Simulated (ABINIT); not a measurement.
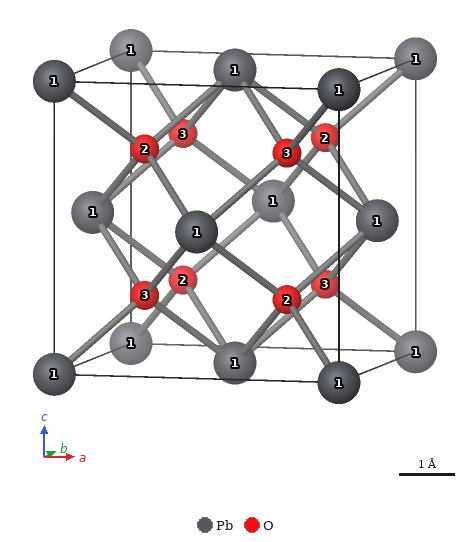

The structure as given in the input (ball-and-stick view of the cell 4 times as large as that of the calculation, set on its symmetry axes, seen slightly off an axis; atoms are numbered from 1 in the order of the input). An atom can appear more than once, as a periodic image. Near neighbours in the periodic cell (some may lie outside the picture): Pb has 8 O at 2.34 Å; O has 4 Pb at 2.34 Å.

## Run report: PbO₂, positron calculation (part 1 of 2)

The run: positron calculation of PbO₂ (Fm-3m, 3 atoms in the cell). Method and program: Kohn-Sham DFT of a periodic cell, LDA, JTH PAW LDA v2.0, no spin polarisation (ABINIT 10.8.3).

The structure derives from a Materials Project entry.

**Input**
```
# Datasets
ndtset 2

# Pseudopotentials
pp_dirpath "./"
pseudos "Pb.LDA_PW-JTH.xml, O.LDA_PW-JTH.xml"

# Structure
acell 3*1.0
rprim
     0.0000000000     5.1060248709     5.1060248709
     5.1060248709     0.0000000000     5.1060248709
     5.1060248709     5.1060248709     0.0000000000
ntypat 2
znucl 82 8
natom 3
typat 1 2 2
xred
            0.0            0.0            0.0
            3/4            3/4            3/4
            1/4            1/4            1/4

# Plane-wave basis
ecut 19.0
pawecutdg 38.0

# Exchange and correlation
ixc 7

# SCF cycle
nstep 80

# Output
iomode 3
prteig 0
prtebands 0
prtwf 0

# Dataset 1: electrons
kptopt1 1
ngkpt1 6 6 6
nshiftk1 1
shiftk1 0.0 0.0 0.0
nband1 17
occopt1 3
tsmear1 0.00183747
tolvrs1 1.0e-10
prtden1 1

# Dataset 2: positron in the electrons' density
positron2 1
ixcpositron2 11
getden2 1
kptopt2 0
nkpt2 1
kpt2 0.0 0.0 0.0
nband2 1
occopt2 2
occ2 1.0
posocc2 1.0
toldfe2 1.0e-7
nline2 10
nnsclo2 2
optforces2 0
optstress2 0
prtden2 0
```

Launch command:
```bash
abinit run.abi > log 2>&1
```

**Log**
```
.Version 10.8.3 of ABINIT
 DATASET    1 : space group Fm -3 m (#225); Bravais cF (face-center cubic)
================================================================================
 Values of the parameters that define the memory need for DATASET  1.
     intxc =       0    ionmov =       0      iscf =      17    lmnmax =      18
     lnmax =       6     mgfft =      30  mpssoang =       3    mqgrid =    3001
     natom =       3  nloc_mem =       2    nspden =       1   nspinor =       1
    nsppol =       1      nsym =      48    n1xccc =       1    ntypat =       2
    occopt =       3   xclevel =       1
       mpw =        1066          nfft =       27000          nkpt =          16
 PAW method is used; the additional fine FFT grid is defined by:
   mgfftf=        45    nfftf =     91125
================================================================================
================================================================================

 DATASET    2 : space group Fm -3 m (#225); Bravais cF (face-center cubic)
================================================================================
 Values of the parameters that define the memory need for DATASET  2.
     intxc =       0    ionmov =       0      iscf =      17    lmnmax =      18
     lnmax =       6     mgfft =      30  mpssoang =       3    mqgrid =    3001
     natom =       3  nloc_mem =       2    nspden =       1   nspinor =       1
    nsppol =       1      nsym =      48    n1xccc =       1    ntypat =       2
    occopt =       2   xclevel =       1
       mpw =         534          nfft =       27000          nkpt =           1
 PAW method is used; the additional fine FFT grid is defined by:
   mgfftf=        45    nfftf =     91125
================================================================================
================================================================================

--------------------------------------------------------------------------------
------------- Echo of variables that govern the present computation ------------
--------------------------------------------------------------------------------
 -outvars: echo values of preprocessed input variables --------
            acell      1.0000000000E+00  1.0000000000E+00  1.0000000000E+00 Bohr
              amu      2.07200000E+02  1.59994000E+01
             ecut      1.90000000E+01 Hartree
           getden1          0
           getden2          1
              ixc           7
      ixcpositron1          1
      ixcpositron2         11
           jdtset        1    2
           kptopt1          1
           kptopt2          0
         kptrlatt        6    0    0      0    6    0      0    0    6
          kptrlen1     4.33260577E+01
          kptrlen2     3.00000000E+01
            natom           3
            nband1         17
            nband2          1
           ndtset           2
            ngfft          30      30      30
          ngfftdg          45      45      45
             nkpt1         16
             nkpt2          1
            nline1          4
            nline2         10
           nnsclo1          0
           nnsclo2          2
            nstep          80
             nsym          48
           ntypat           2
           occopt1          3
           occopt2          2
        optforces1          2
        optforces2          0
        optstress1          1
        optstress2          0
        pawecutdg      3.80000000E+01 Hartree
         positron1          0
         positron2          1
           prtden1          1
           prtden2          0
        prtebands           0
           prteig           0
            prtwf           0
            rprim      0.0000000000E+00  5.1060248709E+00  5.1060248709E+00
                       5.1060248709E+00  0.0000000000E+00  5.1060248709E+00
                       5.1060248709E+00  5.1060248709E+00  0.0000000000E+00
           shiftk1     0.00000000E+00  0.00000000E+00  0.00000000E+00
           shiftk2     5.00000000E-01  5.00000000E-01  5.00000000E-01
          spgroup         225
           toldfe1     0.00000000E+00 Hartree
           toldfe2     1.00000000E-07 Hartree
           tolvrs1     1.00000000E-10
           tolvrs2     0.00000000E+00
           tsmear1     1.83747000E-03 Hartree
           tsmear2     1.00000000E-02 Hartree
            typat      1  2  2
           useylm           1
           xangst      0.0000000000E+00  0.0000000000E+00  0.0000000000E+00
                       4.0529879972E+00  4.0529879972E+00  4.0529879972E+00
                       1.3509959991E+00  1.3509959991E+00  1.3509959991E+00
            xcart      0.0000000000E+00  0.0000000000E+00  0.0000000000E+00
                       7.6590373063E+00  7.6590373063E+00  7.6590373063E+00
                       2.5530124354E+00  2.5530124354E+00  2.5530124355E+00
             xred      0.0000000000E+00  0.0000000000E+00  0.0000000000E+00
                       7.5000000000E-01  7.5000000000E-01  7.5000000000E-01
                       2.5000000000E-01  2.5000000000E-01  2.5000000000E-01
            znucl       82.00000    8.00000

================================================================================

 chkinp: Checking input parameters for consistency, jdtset=   1.

 chkinp: Checking input parameters for consistency, jdtset=   2.

================================================================================
== DATASET  1 ==================================================================

--- !DatasetInfo
iteration_state: {dtset: 1, }
dimensions: {natom: 3, nkpt: 16, mband: 17, nsppol: 1, nspinor: 1, nspden: 1, mpw: 1066, }
cutoff_energies: {ecut:  19.0, pawecutdg:  38.0, }
electrons: {nelect:   2.60000000E+01, charge:   0.00000000E+00, occopt:   3.00000000E+00, tsmear:   1.83747000E-03, }
meta: {optdriver: 0, ionmov: 0, optcell: 0, iscf: 17, paral_kgb: 0, }
...

 Exchange-correlation functional for the present dataset will be:
  LDA: Perdew-Wang 92 LSD fit to Ceperley-Alder data - ixc=7
  J.P.Perdew and Y.Wang, PRB 45, 13244 (1992)

 Real(R)+Recip(G) space primitive vectors, cartesian coordinates (Bohr,Bohr^-1):
 R(1)=  0.0000000  5.1060249  5.1060249  G(1)= -0.0979235  0.0979235  0.0979235
 R(2)=  5.1060249  0.0000000  5.1060249  G(2)=  0.0979235 -0.0979235  0.0979235
 R(3)=  5.1060249  5.1060249  0.0000000  G(3)=  0.0979235  0.0979235 -0.0979235
 Unit cell volume ucvol=  2.6624335E+02 bohr^3
 Angles (23,13,12)=  6.00000000E+01  6.00000000E+01  6.00000000E+01 degrees

 Coarse grid specifications (used for wave-functions):

 getcut: wavevector=  0.0000  0.0000  0.0000  ngfft=  30  30  30
         ecut(hartree)=     19.000   => boxcut(ratio)=   2.11965

 Fine grid specifications (used for densities):

 getcut: wavevector=  0.0000  0.0000  0.0000  ngfft=  45  45  45
         ecut(hartree)=     38.000   => boxcut(ratio)=   2.19583

--- Pseudopotential description ------------------------------------------------
- pspini: atom type   1  psp file is ./Pb.LDA_PW-JTH.xml
 Pseudopotential format is: paw10
 basis_size (lnmax)=  6 (lmn_size= 18), orbitals=   0   0   1   1   2   2
 Spheres core radius: rc_sph= 2.40264019
 Shapefunction is BESSEL type: shapef(r,l)=aa(1,l)*jl(q(1,l)*r)+aa(2,l)*jl(q(2,l)*r)
 Radius for shape functions =  2.00872932
 Compensation charge density is not taken into account in XC energy/potential

- pspini: atom type   2  psp file is ./O.LDA_PW-JTH.xml
 Pseudopotential format is: paw10
 basis_size (lnmax)=  4 (lmn_size=  8), orbitals=   0   0   1   1
 Spheres core radius: rc_sph= 1.41465230
 Shapefunction is SIN type: shapef(r)=[sin(pi*r/rshp)/(pi*r/rshp)]**2
 Radius for shape functions =  1.20231231
 Compensation charge density is not taken into account in XC energy/potential

   8.09059593E+02                                ecore*ucvol(ha*bohr**3)
--------------------------------------------------------------------------------

================================================================================

--- !BeginCycle
iteration_state: {dtset: 1, }
solver: {iscf: 17, nstep: 80, nline: 4, wfoptalg: 10, }
tolerances: {tolvrs: 1.00E-10, }
...

     iter   Etot(hartree)      deltaE(h)  residm     nres2
 ETOT  1  -91.446996342373    -9.145E+01 2.376E+00 1.423E+01
 ETOT  2  -93.835552876819    -2.389E+00 7.300E-01 1.183E+02
 ETOT  3  -93.681525897665     1.540E-01 2.935E-01 4.938E+01
 ETOT  4  -93.589243625951     9.228E-02 1.989E-01 8.616E+00
 ETOT  5  -93.623000080067    -3.376E-02 1.108E-02 6.061E+00
 ETOT  6  -93.625654870606    -2.655E-03 3.248E-03 6.380E+00
 ETOT  7  -93.623813906094     1.841E-03 4.198E-03 2.260E+00
 ETOT  8  -93.615347349111     8.467E-03 3.378E-02 4.998E-03
 ETOT  9  -93.618245700056    -2.898E-03 3.010E-03 4.037E-01
 ETOT 10  -93.617868470849     3.772E-04 6.583E-04 1.288E-01
 ETOT 11  -93.617714405566     1.541E-04 1.585E-04 1.006E-03
 ETOT 12  -93.617750458091    -3.605E-05 2.367E-05 8.242E-03
 ETOT 13  -93.617739888508     1.057E-05 4.117E-05 6.174E-04
 ETOT 14  -93.617740796565    -9.081E-07 3.406E-05 5.298E-04
 ETOT 15  -93.617739976486     8.201E-07 1.775E-05 1.256E-04
 ETOT 16  -93.617740170183    -1.937E-07 9.507E-05 3.822E-04
 ETOT 17  -93.617739788948     3.812E-07 4.391E-06 1.424E-05
 ETOT 18  -93.617739829993    -4.104E-08 4.870E-05 2.965E-06
 ETOT 19  -93.617739828817     1.176E-09 3.574E-06 1.390E-06
 ETOT 20  -93.617739828271     5.464E-10 2.780E-05 6.777E-07
 ETOT 21  -93.617739826504     1.766E-09 6.048E-06 9.049E-09
 ETOT 22  -93.617739826741    -2.372E-10 2.551E-05 4.954E-08
 ETOT 23  -93.617739826705     3.642E-11 5.824E-06 6.145E-09
 ETOT 24  -93.617739826704     1.023E-12 2.179E-05 6.078E-09
 ETOT 25  -93.617739826697     6.892E-12 6.039E-06 9.603E-11

 At SCF step   25       nres2   =  9.60E-11 < tolvrs=  1.00E-10 =>converged.

 Cartesian components of stress tensor (hartree/bohr^3)
  sigma(1 1)=  3.96072560E-04  sigma(3 2)=  0.00000000E+00
  sigma(2 2)=  3.96072560E-04  sigma(3 1)=  0.00000000E+00
  sigma(3 3)=  3.96072560E-04  sigma(2 1)=  0.00000000E+00

--- !ResultsGS
iteration_state: {dtset: 1, }
comment   : Summary of ground state results
lattice_vectors:
- [  0.0000000,   5.1060249,   5.1060249, ]
- [  5.1060249,   0.0000000,   5.1060249, ]
- [  5.1060249,   5.1060249,   0.0000000, ]
lattice_lengths: [   7.22101,    7.22101,    7.22101, ]
lattice_angles: [ 60.000,  60.000,  60.000, ] # degrees, (23, 13, 12)
lattice_volume:   2.6624335E+02
convergence: {deltae:  6.892E-12, res2:  9.603E-11, residm:  6.039E-06, diffor: null, }
etotal    :  -9.36177398E+01
entropy   :   0.00000000E+00
fermie    :   2.13253044E-01
cartesian_stress_tensor: # hartree/bohr^3
- [  3.96072560E-04,   0.00000000E+00,   0.00000000E+00, ]
- [  0.00000000E+00,   3.96072560E-04,   0.00000000E+00, ]
- [  0.00000000E+00,   0.00000000E+00,   3.96072560E-04, ]
pressure_GPa:  -1.1653E+01
xred      :
- [  0.0000E+00,   0.0000E+00,   0.0000E+00, Pb]
- [  7.5000E-01,   7.5000E-01,   7.5000E-01,  O]
- [  2.5000E-01,   2.5000E-01,   2.5000E-01,  O]
cartesian_forces: # hartree/bohr
- [ -0.00000000E+00,  -0.00000000E+00,  -0.00000000E+00, ]
- [ -0.00000000E+00,  -0.00000000E+00,  -0.00000000E+00, ]
- [ -0.00000000E+00,  -0.00000000E+00,  -0.00000000E+00, ]
force_length_stats: {min:   0.00000000E+00, max:   0.00000000E+00, mean:   0.00000000E+00, }
...

 Integrated electronic density in atomic spheres:
 ------------------------------------------------
 Atom  Sphere_radius  Integrated_density
    1        2.40264         11.22896551
    2        1.41465          4.46329306
    3        1.41465          4.46329306

================================================================================

 ----iterations are completed or convergence reached----
```
